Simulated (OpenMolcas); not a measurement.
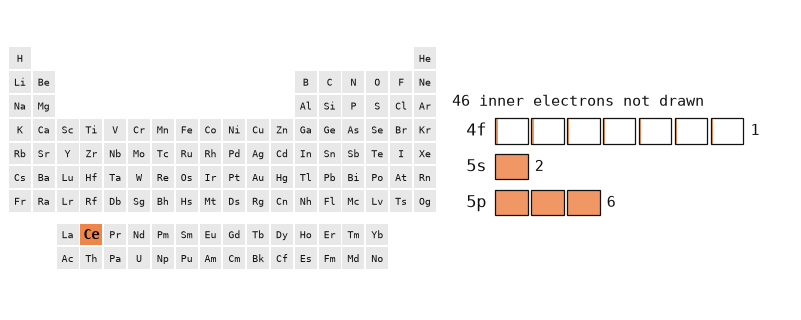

Figure 1. Left, the place of cerium in the periodic table; right, the outer shells of the leading configuration of the lowest level: a box for each of the 2l + 1 orbitals, shaded by the share of the shell that is filled, with the electron count at the right.

## Multiconfigurational calculation for Ce³⁺

System: Ce³⁺, among 8 point charges of −1 e at 2.28 Å, cube (Oh), whose field is part of the energies.
Method: state-averaged CASSCF, active space 1 electron in the shell 4f, basis ANO-RCC-VDZP, DKH2 scalar Hamiltonian, spin-orbit coupling by RASSI with atomic mean-field integrals (OpenMolcas).

### The input
```
&GATEWAY
Coord
1

Ce 0.0 0.0 0.0
Basis=ANO-RCC-VDZP
Group=XYZ
NoMove
AngMom=0.0 0.0 0.0
AMFI
XField
4 Angstrom 0
1.316359 1.316359 1.316359 -1.000000
1.316359 1.316359 -1.316359 -1.000000
1.316359 -1.316359 1.316359 -1.000000
1.316359 -1.316359 -1.316359 -1.000000
&SEWARD
&RASSCF
FileOrb=start.orb
Symmetry=2
Spin=2
nActEl=1 0 0
Inactive=15 12
Ras2=0 7
CIRoot=7 7 1
SDav=7
CIMx=300
Iter=120 100
PrWF=0.3
OrbListing=Nothing
MaxOrb=0
>>> COPY $Project.JobIph JOB001
&RASSI
NrOfJobIphs=1 7
1 2 3 4 5 6 7
IphNames
JOB001
EJob
SpinOrbit
DIPRint=1.0
SOCoupling=1000.0
Subsets=2
Property=9
'ANGMOM' 1 'ANGMOM' 2 'ANGMOM' 3 'MLTPL  1' 1 'MLTPL  1' 2 'MLTPL  1' 3
'AMFI' 1 'AMFI' 2 'AMFI' 3
SOProperty=3
'ANGMOM' 1 'ANGMOM' 2 'ANGMOM' 3
```

The file start.orb holds starting orbitals from an earlier step. A driver script formed the levels outside the program, from RASSI's spin-orbit matrix and the active-space energies, averaged over the components of each term or state.

Hardware: 1 CPU thread, shared host.

Command:
```bash
OMP_NUM_THREADS=1 MOLCAS_MEM=2252 MOLCAS_PROJECT=a pymolcas a.inp > a.log  # once for each step of the input, in one work folder
```

### Output (extracts)
```
--- SEWARD ---
Basis set label: CE.ANO-RCC...7S6P4D2F1G.

      Electronic valence basis set:
      ------------------
      Associated Effective Charge  58.000000 au
      Associated Actual Charge     58.000000 au
      Nuclear Model: Point charge

      Shell  nPrim  nBasis  Cartesian Spherical Contaminant
         s      25       7        X
         p      22       6        X
         d      15       4                 X
         f      11       2                 X
         g       4       1                 X
                  Relativistic Douglas-Kroll-Hess integrals:
                    - DKH order of Hamiltonian: 2
                    - DKH order of Properties : 0
                  Atomic mean-field integrals
--- RASSCF ---
Wave function specifications:
      -----------------------------

      Number of closed shell electrons          54
      Number of electrons in active shells       1
      Max number of holes in RAS1 space          0
      Max nr of electrons in RAS3 space          0
      Number of inactive orbitals               27
      Number of active orbitals                  7
      Number of secondary orbitals              34
      Spin quantum number                      0.5
      State symmetry                             2
Orbital specifications:
      -----------------------

      Symmetry species                           1   2
                                                ag  au
      Frozen orbitals                            0   0
      Inactive orbitals                         15  12
      Active orbitals                            0   7
      RAS1 orbitals                              0   0
      RAS2 orbitals                              0   7
      RAS3 orbitals                              0   0
      Secondary orbitals                        21  13
      Deleted orbitals                           0   0
      Number of basis functions                 36  32
      Number of CSFs                             7
      Number of root(s) required                 7
      Iter CI   SX   CI       RASSCF       Energy    max ROT     max BLB   max BLB  Level Ln srch  Step   QN
          iter iter root      energy       change     param      element    value   shift minimum  type update
 Nr of preliminary CI iterations:   1
      Total energies have been shifted. Add                -8000.00 au
        1   1    7    0  -857.59995627    0.00E+00  -6.67E-02   11  24 2 -9.71E-02*  0.58   0.00    SX    NO
        2   1    7    0  -857.61973639   -1.98E-02*  5.54E-03   12  25 1  2.45E-02*  0.67   0.00    SX    NO
        3   1    7    0  -857.62093276   -1.20E-03*  2.74E-03   12  22 2  1.03E-02*  0.67   0.00    SX    NO
        4   1    7    0  -857.62110576   -1.73E-04*  1.24E-03   12  22 2  4.54E-03*  0.67   0.00    SX    NO
        5   1    6    0  -857.62114180   -3.60E-05*  1.15E-03   12  22 2  2.14E-03*  0.67   1.93    LS   YES
        6   1    5    0  -857.62115274   -1.09E-05*  1.71E-04   12  16 2 -5.91E-04*  0.67   1.00    QN   YES
        7   1    5    0  -857.62115367   -9.34E-07*  1.25E-04   12  16 2 -3.28E-04*  0.67   1.73    LS   YES
        8   1    5    0  -857.62115387   -2.03E-07* -4.90E-05   12  25 1  2.15E-04*  0.67   1.00    QN   YES
        9   1    5    0  -857.62115394   -6.92E-08*  3.73E-05   12  16 2 -6.33E-05   0.67   1.44    QN   YES
       10   1    4    0  -857.62115396   -1.62E-08*  6.26E-06   11  24 2 -1.83E-05   0.67   1.14    QN   YES
       11   1    3    0  -857.62115396   -7.88E-10   2.66E-06   12  29 2 -6.06E-06   0.67   1.28    QN   YES
      Convergence after 11 iterations
       12   1    3    0  -857.62115396   -4.55E-11   2.66E-06   12  29 2 -1.13E-06   0.67   1.28    QN   YES
      Natural orbitals and occupation numbers for root  1
      sym 2:  -0.000000   0.000000   0.000000  -0.000000  -0.000000  -0.000000   1.000000
      Natural orbitals and occupation numbers for root  2
      sym 2:   1.000000   0.000000   0.000000   0.000000  -0.000000  -0.000000   0.000000
      Natural orbitals and occupation numbers for root  3
      sym 2:  -0.000000   0.000000  -0.000000   1.000000   0.000000  -0.000000   0.000000
::    RASSCF root number  1 Total energy:  -8857.62231624
::    RASSCF root number  2 Total energy:  -8857.62231624
::    RASSCF root number  3 Total energy:  -8857.62231624
::    RASSCF root number  4 Total energy:  -8857.62125935
::    RASSCF root number  5 Total energy:  -8857.62125935
::    RASSCF root number  6 Total energy:  -8857.62125935
::    RASSCF root number  7 Total energy:  -8857.61735094
--- RASSI ---
SPIN-FREE ENERGIES:
  (Shifted by EMIN (a.u.) =      -8857.6223162383)

 SF State       Relative EMIN(au)   Rel lowest level(eV)    D:o, cm**(-1)      L_eff

     1             0.0000000000        0.0000000000              0.0000         3.0
     2             0.0000000000        0.0000000000              0.0000         3.0
     3             0.0000000000        0.0000000000              0.0000         3.0
     4             0.0010568865        0.0287593477            231.9598         3.0
     5             0.0010568865        0.0287593477            231.9598         3.0
     6             0.0010568865        0.0287593477            231.9598         3.0
     7             0.0049652944        0.1351125429           1089.7562         3.0
     Dipole printing threshold changed to   1.00000000E+00
Eigenvalues of complex Hamiltonian:
   -----------------------------------
  (Shifted by EMIN (a.u.) =      -8857.6223162383)

 SO State       Relative EMIN(au)   Rel lowest level(eV)    D:o, cm**(-1)     J-value

     1            -0.0059325689        0.0000000002              0.0000         2.3
     2            -0.0059325689        0.0000000002              0.0000         2.3
     3            -0.0059325689        0.0000000000              0.0000         1.5
     4            -0.0059325689        0.0000000000              0.0000         1.5
     5            -0.0039243511        0.0546463896            440.7529         2.0
     6            -0.0039243511        0.0546463896            440.7529         2.0
     7             0.0046997192        0.2893192964           2333.5175         2.8
     8             0.0046997192        0.2893192964           2333.5175         2.8
     9             0.0054274756        0.3091225585           2493.2416         2.5
    10             0.0054274756        0.3091225586           2493.2416         3.0
    11             0.0054274756        0.3091225586           2493.2416         3.0
    12             0.0054274756        0.3091225585           2493.2416         2.5
    13             0.0083707724        0.3892137439           3139.2206         2.8
    14             0.0083707724        0.3892137439           3139.2206         2.8
Weights of the five most important spin-orbit-free states for each spin-orbit state.

 SO State  Total energy (au)           Spin-free states, spin, and weights
 -------------------------------------------------------------------------------------------------------
    1        -0.005933       3 0.5  0.3777    2 0.5  0.2941    4 0.5  0.1536    6 0.5  0.0814    5 0.5  0.0804
    2        -0.005933       3 0.5  0.3840    2 0.5  0.2913    4 0.5  0.1596    6 0.5  0.0818    5 0.5  0.0740
    3        -0.005933       1 0.5  0.4449    2 0.5  0.1696    5 0.5  0.1383    6 0.5  0.1260    3 0.5  0.0700
    4        -0.005933       1 0.5  0.4457    2 0.5  0.1578    6 0.5  0.1314    5 0.5  0.1277    3 0.5  0.0812
    5        -0.003924       7 0.5  0.2770    5 0.5  0.2410    6 0.5  0.2410    4 0.5  0.2410    2 0.5  0.0000
    6        -0.003924       7 0.5  0.2770    5 0.5  0.2410    6 0.5  0.2410    4 0.5  0.2410    2 0.5  0.0000
    7         0.004700       1 0.5  0.3333    2 0.5  0.3333    3 0.5  0.3333    4 0.5  0.0000    6 0.5  0.0000
    8         0.004700       1 0.5  0.3333    2 0.5  0.3333    3 0.5  0.3333    6 0.5  0.0000    5 0.5  0.0000
    9         0.005427       4 0.5  0.3441    6 0.5  0.1853    3 0.5  0.1789    5 0.5  0.1553    2 0.5  0.1306
   10         0.005427       5 0.5  0.3011    6 0.5  0.2711    1 0.5  0.2044    4 0.5  0.1124    2 0.5  0.0796
   11         0.005427       5 0.5  0.3011    6 0.5  0.2711    1 0.5  0.2044    4 0.5  0.1124    2 0.5  0.0796
   12         0.005427       4 0.5  0.3441    6 0.5  0.1853    3 0.5  0.1789    5 0.5  0.1553    2 0.5  0.1306
```

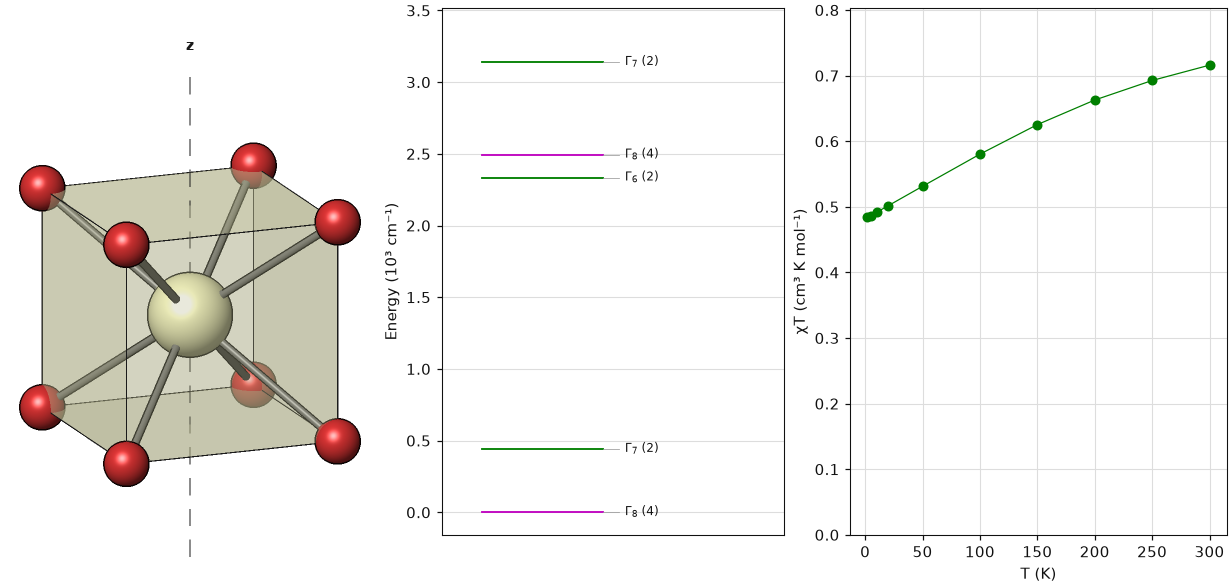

Figure 2. Ce³⁺ (4f) among 8 point charges of −1 e at 2.28 Å, arranged as: cube (Oh), with its levels and susceptibility. Labels give the representation in O, Td, D4 or D3 as the site allows (double group for half-integer spin) where it could be assigned and, in brackets, the degeneracy; spin-free states, where drawn, share the zero of the spin-orbit levels. Powder susceptibility by Van Vleck's formula. The ground level is Γ₈, 4-fold degenerate, 100 % from states of spin multiplicity 2, effective J = 2.50, with |mJ| = 1/2 the largest share (50 %). The next level lies at 441 cm⁻¹ (Γ₇). The lowest J multiplet spreads over 441 cm⁻¹. χT is 0.484 cm³ K mol⁻¹ at 2 K and 0.716 at 300 K, an effective moment of 2.39 μB.

### Summary

- outcome: converged
- energy of the lowest spin-free term: −8857.62232 hartree
- energy of the lowest spin-orbit level: −8857.62825 hartree
- largest spread among components of a term: 0.0 cm⁻¹
- wall time: 2.3 s

### Remarks

Limits: point charges have no covalency.
